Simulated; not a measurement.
**Run report: CH₆O₂Si, geometry relaxation (part 1 of 2)**

- system: CH₆O₂Si
- method: RKS PBE-D4/def2-SVP

Figures and captions count atoms from 1; the log counts them from 0 in places.

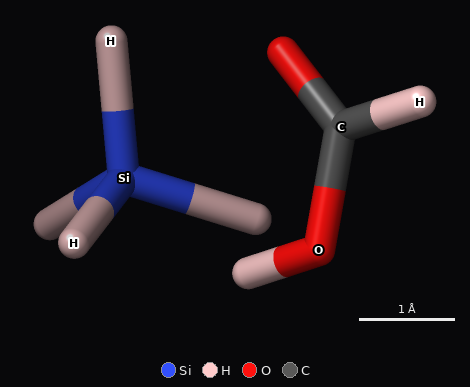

Figure 1. The starting structure (stick view, seen at a tilt).

Input
```yaml
crystal:
  periodic: [false, false, false]
  atoms:
    - {symbol: Si, position_ang: [0.063400, 0.004300, -1.729700]}
    - {symbol: H, position_ang: [0.379400, -1.258300, -1.058100]}
    - {symbol: H, position_ang: [1.123300, 0.986000, -1.608600]}
    - {symbol: H, position_ang: [-1.197000, 0.513900, -1.160900]}
    - {symbol: H, position_ang: [-0.194000, -0.290400, -3.139700]}
    - {symbol: O, position_ang: [-0.872100, -0.443200, 1.770700]}
    - {symbol: C, position_ang: [0.297900, 0.129800, 1.956800]}
    - {symbol: O, position_ang: [0.948800, 0.679000, 1.118600]}
    - {symbol: H, position_ang: [-1.146700, -0.360100, 0.838100]}
    - {symbol: H, position_ang: [0.597100, 0.038900, 3.012700]}
basis:
  gaussian: {orbitals: def2-SVP}
hamiltonian: {xc: pbe, dispersion: d4}
relax: {f_tol: 0.03, max_steps: 250}
```

Machine: 4 threads of AMD EPYC, 31 GiB of memory available, shared host.

Command:
```bash
dft run in.yaml --threads 4 --pin off --events-out ev --progress --plain --max-ram 9574MiB
```

What the program printed
```
Functional definition: PBE
  name "PBE"
  cite "Perdew, Burke & Ernzerhof, Phys. Rev. Lett. 77, 3865 (1996) doi:10.1103/PhysRevLett.77.3865"
  parent pbe
  parameter kappa = 0.804
  parameter beta = 0.06672455060314922
  exchange = pbe_x(kappa = kappa, mu = beta*pi^2/3)
  correlation = pbe_c(beta = beta)
988 factors; their error is unknown
mean field evaluation 1: about -13084.4503 eV, gradient 5.2e1 eV
mean field evaluation 2: about -13072.0170 eV, gradient 9.7e1 eV
mean field evaluation 4: about -13089.5974 eV, gradient 8.0e0 eV
mean field evaluation 8: about -13089.6599 eV, gradient 1.5e-1 eV
mean field -13089.65997868 eV, -481.0361317263 hartree, gradient 4.4e-5 eV, S^2 0.000000; 0 other end points of the search recorded, 0 dependent functions left out
the calculation of the forces begins
reference -13089.66001114 eV, -481.0361329192 hartree; 21, 21 occupied and 69, 69 virtual orbitals, 988 factors
relax step   1: F+E_penalty+E_count = -13089.80707092 eV  Δ(F+E_penalty+E_count) = +0.000e0 eV  max|allowed force component| = 1.223e0 eV/Å  Δτ_max = 0.0000 Å  (25 SCF iters, accepted)
these checks for a lower state are left out or cut short: starts, cluster_reference, orbital_swaps, neighbouring_geometries, increment
988 factors; their error is unknown
mean field evaluation 16: about -13089.7675 eV, gradient 4.4e0 eV
mean field -13089.76936521 eV, -481.0401516073 hartree, gradient 2.5e-5 eV, S^2 0.000000; 0 other end points of the search recorded, 0 dependent functions left out
[... from here on the field's lines of each further geometry are left out, up to the last ...]
relax step   2: F+E_penalty+E_count = -13089.90690696 eV  Δ(F+E_penalty+E_count) = -9.984e-2 eV  max|allowed force component| = 5.908e-1 eV/Å  Δτ_max = 0.1571 Å  (28 SCF iters, accepted)
relax step   3: F+E_penalty+E_count = -13089.89211967 eV  Δ(F+E_penalty+E_count) = +1.479e-2 eV  max|allowed force component| = 1.107e0 eV/Å  Δτ_max = 0.0936 Å  (28 SCF iters, rejected (line search))
relax step   4: F+E_penalty+E_count = -13089.92422596 eV  Δ(F+E_penalty+E_count) = -1.732e-2 eV  max|allowed force component| = 2.778e-1 eV/Å  Δτ_max = 0.0449 Å  (28 SCF iters, accepted)
relax step   5: F+E_penalty+E_count = -13089.93103943 eV  Δ(F+E_penalty+E_count) = -6.813e-3 eV  max|allowed force component| = 1.552e-1 eV/Å  Δτ_max = 0.0935 Å  (28 SCF iters, accepted)
relax step   6: F+E_penalty+E_count = -13089.93634529 eV  Δ(F+E_penalty+E_count) = -5.306e-3 eV  max|allowed force component| = 9.820e-2 eV/Å  Δτ_max = 0.1282 Å  (28 SCF iters, accepted)
relax step   7: F+E_penalty+E_count = -13089.94154985 eV  Δ(F+E_penalty+E_count) = -5.205e-3 eV  max|allowed force component| = 1.996e-1 eV/Å  Δτ_max = 0.0839 Å  (28 SCF iters, accepted)
relax step   8: F+E_penalty+E_count = -13089.94686584 eV  Δ(F+E_penalty+E_count) = -5.316e-3 eV  max|allowed force component| = 1.052e-1 eV/Å  Δτ_max = 0.1016 Å  (28 SCF iters, accepted)
relax step   9: F+E_penalty+E_count = -13089.95015868 eV  Δ(F+E_penalty+E_count) = -3.293e-3 eV  max|allowed force component| = 2.217e-1 eV/Å  Δτ_max = 0.0827 Å  (28 SCF iters, accepted)
relax step  10: F+E_penalty+E_count = -13089.95274024 eV  Δ(F+E_penalty+E_count) = -2.582e-3 eV  max|allowed force component| = 4.316e-2 eV/Å  Δτ_max = 0.0768 Å  (29 SCF iters, accepted)
relax step  11: F+E_penalty+E_count = -13089.95448044 eV  Δ(F+E_penalty+E_count) = -1.740e-3 eV  max|allowed force component| = 2.005e-1 eV/Å  Δτ_max = 0.0570 Å  (28 SCF iters, accepted)
relax step  12: F+E_penalty+E_count = -13089.95561054 eV  Δ(F+E_penalty+E_count) = -1.130e-3 eV  max|allowed force component| = 1.542e-1 eV/Å  Δτ_max = 0.0698 Å  (28 SCF iters, accepted)
relax step  13: F+E_penalty+E_count = -13089.95606285 eV  Δ(F+E_penalty+E_count) = -4.523e-4 eV  max|allowed force component| = 1.133e-1 eV/Å  Δτ_max = 0.0266 Å  (29 SCF iters, accepted)
relax step  14: F+E_penalty+E_count = -13089.95647702 eV  Δ(F+E_penalty+E_count) = -4.142e-4 eV  max|allowed force component| = 6.191e-2 eV/Å  Δτ_max = 0.0429 Å  (28 SCF iters, accepted)
relax step  15: F+E_penalty+E_count = -13089.95686135 eV  Δ(F+E_penalty+E_count) = -3.843e-4 eV  max|allowed force component| = 3.683e-2 eV/Å  Δτ_max = 0.0135 Å  (29 SCF iters, accepted)
the calculation of the forces begins
reference -13089.81503179 eV, -481.0418298231 hartree; 21, 21 occupied and 69, 69 virtual orbitals, 988 factors
relax step  16: F+E_penalty+E_count = -13089.95700264 eV  Δ(F+E_penalty+E_count) = -1.413e-4 eV  max|allowed force component| = 1.206e-2 eV/Å  Δτ_max = 0.0189 Å  (29 SCF iters, accepted)
988 factors; their error is unknown
mean field evaluation 128: about -13089.8712 eV, gradient 4.8e-1 eV
```

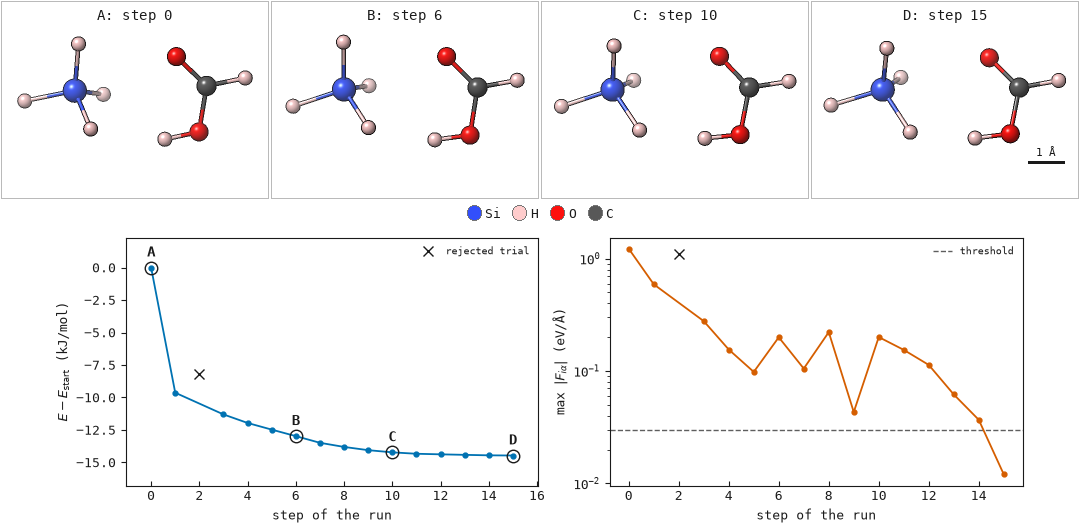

Figure 2. Frames of the relaxation (ball-and-stick view, seen on its broad side) above the curves, on which the letters mark them (the first geometry is step 0 here and step 1 in the log).

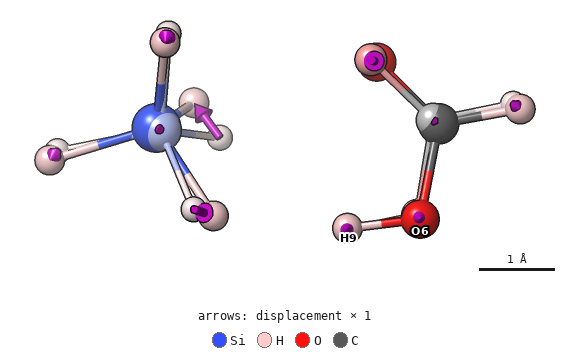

Figure 3. Start (faint) and end (solid) with the displacements as pink arrows, at true length (ball-and-stick view, seen on its broad side). The two geometries are laid on each other by the best rigid fit. The atom that moves furthest after the best rigid fit is H2 (0.63 Å). By element the largest moves are H 0.63 Å, O 0.58 Å, Si 0.11 Å, C 0.09 Å. Distances before and after: Si1–H3 1.450 → 1.497 Å, Si1–H5 1.463 → 1.506 Å, Si1–H4 1.474 → 1.512 Å, Si1–H2 1.465 → 1.498 Å. Among the angles that change: C7–O6–H9 110.4° → 106.5°. After 15 geometry steps the energy has fallen by 14.5 kJ/mol. The largest force component goes from 1.2 to 0.012 eV/Å. The line search rejected the trial step at point 2 (counted from 0) and went back. (Atoms are counted from 1 in the order of the input.)

```
mean field -13089.81499905 eV, -481.0418286197 hartree, gradient 1.9e-5 eV, S^2 0.000000; 1 other end points of the search recorded, 0 dependent functions left out
the calculation of the forces begins
reference -13089.81503179 eV, -481.0418298231 hartree; 21, 21 occupied and 69, 69 virtual orbitals, 988 factors
Total energy: -13089.95703539 eV, -481.0470483589 hartree
Atom 0 at     0.114604    -0.065330    -1.796983 Å, force     0.000073    -0.001198     0.003260 eV/Å
Atom 1 at     0.885214    -1.298829    -1.440263 Å, force     0.000284     0.001337    -0.000523 eV/Å
Atom 2 at     0.925409     1.182058    -1.630180 Å, force    -0.000942    -0.000504     0.001520 eV/Å
Atom 3 at    -1.128542     0.019749    -0.939750 Å, force    -0.001210    -0.000894    -0.002164 eV/Å
Atom 4 at    -0.362126    -0.168882    -3.221501 Å, force    -0.000304     0.000612    -0.000728 eV/Å
Atom 5 at    -1.064824    -0.002965     1.855881 Å, force    -0.006890     0.001607    -0.010583 eV/Å
Atom 6 at     0.261783     0.094621     2.028492 Å, force     0.012057     0.000277     0.004154 eV/Å
Atom 7 at     1.090545     0.135493     1.142752 Å, force    -0.002407    -0.000942     0.003288 eV/Å
Atom 8 at    -1.220496    -0.029106     0.878654 Å, force    -0.000638    -0.000488     0.005499 eV/Å
Atom 9 at     0.498532     0.133091     3.122798 Å, force    -0.000023     0.000193    -0.003723 eV/Å
Dipole moment:    -0.197954    -0.012566     0.086375 e Å
```

Trajectory as extended XYZ (Å, eV, eV/Å), 16 frames, from step=1 to step=16
```
10
Properties=species:S:1:pos:R:3:forces:R:3 step=1 energy=-13089.80707
Si    0.0634    0.0043   -1.7297   -0.1293  -0.0742   0.0217
H     0.3794   -1.2583   -1.0581    0.2198  -0.6063   0.3384
H     1.1233    0.9860   -1.6086    0.6532   0.5904   0.0430
H    -1.1970    0.5139   -1.1609   -0.5457   0.2560   0.3032
H    -0.1940   -0.2904   -3.1397   -0.1544  -0.1549  -0.7814
O    -0.8721   -0.4432    1.7707   -1.1847  -0.7697   0.5182
C     0.2979    0.1298    1.9568   -0.0945  -0.1073   0.5835
O     0.9488    0.6790    1.1186    1.0301   0.8017  -1.2231
H    -1.1467   -0.3601    0.8381    0.0558   0.1497  -0.4476
H     0.5971    0.0389    3.0127    0.1497  -0.0855   0.6442
10
Properties=species:S:1:pos:R:3:forces:R:3 step=2 energy=-13089.90691
Si    0.0738    0.0061   -1.8531   -0.1443  -0.0668   0.0734
H     0.4298   -1.2691   -1.1643    0.0931  -0.1440   0.0816
H     1.1585    1.0100   -1.7598    0.2115   0.1843   0.0196
H    -1.1882    0.5312   -1.2328   -0.0948   0.0667   0.0798
H    -0.2223   -0.2990   -3.2848   -0.0425  -0.0329  -0.1951
O    -0.9056   -0.4441    1.9056   -0.5908  -0.2662   0.2245
C     0.2778    0.1402    2.0771    0.4949  -0.0292  -0.2322
O     0.9478    0.6569    1.2092   -0.0048   0.1172  -0.0988
H    -1.1685   -0.3734    0.9617    0.1188   0.1026  -0.1396
H     0.5970    0.0411    3.1410   -0.0410   0.0683   0.1869
10
Properties=species:S:1:pos:R:3:forces:R:3 step=3 energy=-13089.89212 accepted=F
Si    0.0757    0.0086   -1.8029    0.0482   0.0007   0.0410
H     0.4773   -1.2742   -1.1168   -0.0399   0.0910  -0.0803
H     1.1784    1.0262   -1.7355   -0.0814  -0.0575  -0.0273
H    -1.1777    0.5469   -1.1411    0.0905  -0.0623  -0.0471
H    -0.2525   -0.2954   -3.2475   -0.0059   0.0215   0.1197
O    -0.9253   -0.4551    1.8701    0.0550  -0.2302   0.0101
C     0.2983    0.0813    2.0102   -0.0951   1.1073   0.0545
O     0.9457    0.6235    1.1310   -0.1582  -0.5630   0.2955
H    -1.1924   -0.3686    0.9247    0.1275   0.0179  -0.0086
H     0.5727    0.1068    3.1076    0.0593  -0.3253  -0.3575
10
Properties=species:S:1:pos:R:3:forces:R:3 step=4 energy=-13089.92423
Si    0.0741    0.0069   -1.8373   -0.0118  -0.0174   0.0272
H     0.4619   -1.2754   -1.1550    0.0088   0.0189  -0.0145
H     1.1692    1.0229   -1.7598    0.0045   0.0086  -0.0025
H    -1.1851    0.5370   -1.1933    0.0322  -0.0158   0.0122
H    -0.2409   -0.2950   -3.2790   -0.0142   0.0056   0.0212
O    -0.9231   -0.4424    1.9013   -0.1875  -0.1059   0.0724
C     0.2808    0.1240    2.0574    0.2778   0.2079  -0.1542
O     0.9530    0.6255    1.1776   -0.1684  -0.1408   0.1447
H    -1.1742   -0.3759    0.9510    0.1015   0.0535  -0.0297
H     0.5843    0.0723    3.1371   -0.0428  -0.0145  -0.0768
```

Run time: the run behind this (10 atoms in its input) took 17 s of wall time on 4 threads of AMD EPYC 7R43. The machine was shared, so the time is rough. The program was a development build.
